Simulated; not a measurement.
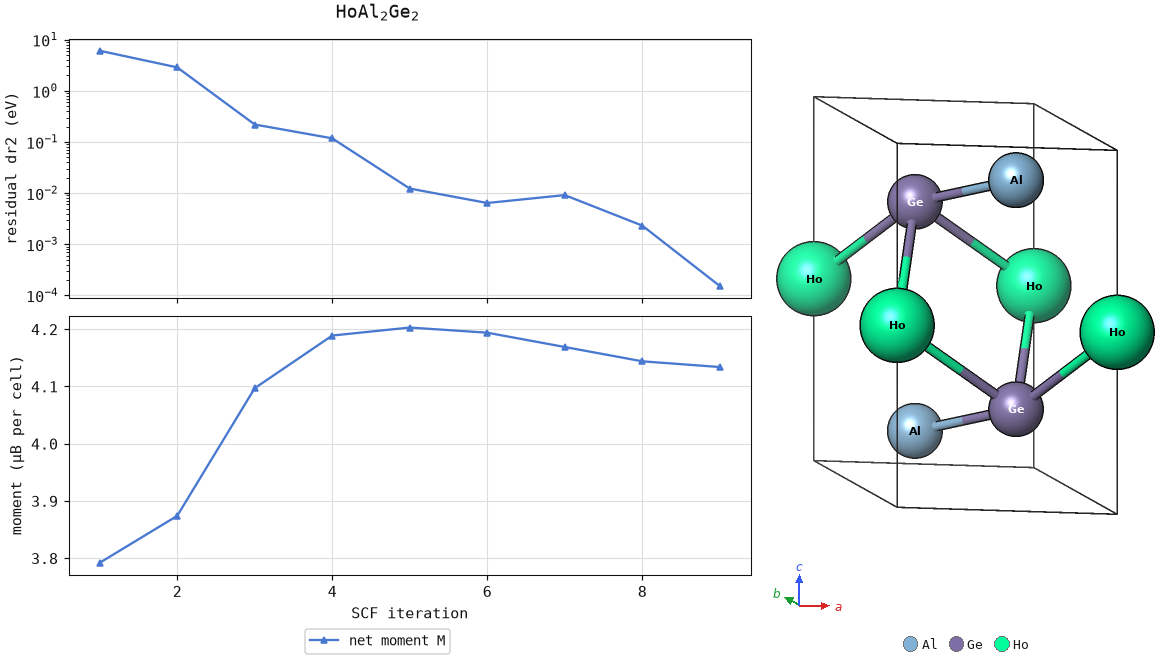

Beside the plot: the structure in its conventional cell.

The plot shows the SCF iterations of a calculation: density residual dr2, magnetic moments. dr2 is the charge part; the magnetisation has a residual of its own.

HoAl2Ge2 (5 atoms in the cell), run with an electronic-structure code.

```
crystal:
  lattice:
    - [4.231660388325, -2.886759806102e-11, 0.0]
    - [-2.115830194138, 3.664725396492, 0.0]
    - [0.0, 0.0, 7.1161359286]
  atoms:
    - { symbol: Al, position: [0.3333333333333, 0.6666666666667, 0.1309956721] }
    - { symbol: Al, position: [0.6666666666667, 0.3333333333333, 0.8690043279] }
    - { symbol: Ge, position: [0.3333333333333, 0.6666666666667, 0.7602627077] }
    - { symbol: Ge, position: [0.6666666666667, 0.3333333333333, 0.2397372923] }
    - { symbol: Ho, position: [0.0, 0.0, 0.5], spin: 4.0 }
basis:
  ecutwfc: 420
  ecutrho_ratio: 4
kpoints:
  mp_grid: { grid: [8, 8, 4] }
hamiltonian:
  xc: pbe
  hubbard: { sites: [{ species: Ho, l: f, u_eff: 6.0 }] }
  dispersion: d3bjatm
scf:
  occupations: { method: cold, width: 0.2 }
output:
  forces: true
  stress: true
  write_density: true
  write_potential: true
  elf: true
  volumetric_format: npy
magnetization:
  spin_polarized: true
```

Launched with:
```bash
dft run input.yaml --threads 4 --pin off --max-ram 7168MiB --backend cpu --events-out ev --progress --plain --runs-dir out
```

Did the calculation converge?

Answer. It did not finish: the time limit cut it off after 9 iterations. The residual is still falling at the last step (down to 1.5 × 10⁻⁴).

What happens to the magnetisation?

Answer. The net moment goes from 3.8 to 4.1 μB per cell, though in an unconverged run this needn't be final.

Timing: the run behind this (5 atoms in its input) was stopped at its time limit after 88 s of wall time on 4 threads of Arm Neoverse V2, with a peak memory of 0.57 GiB. The host was shared, and the program was a development build.
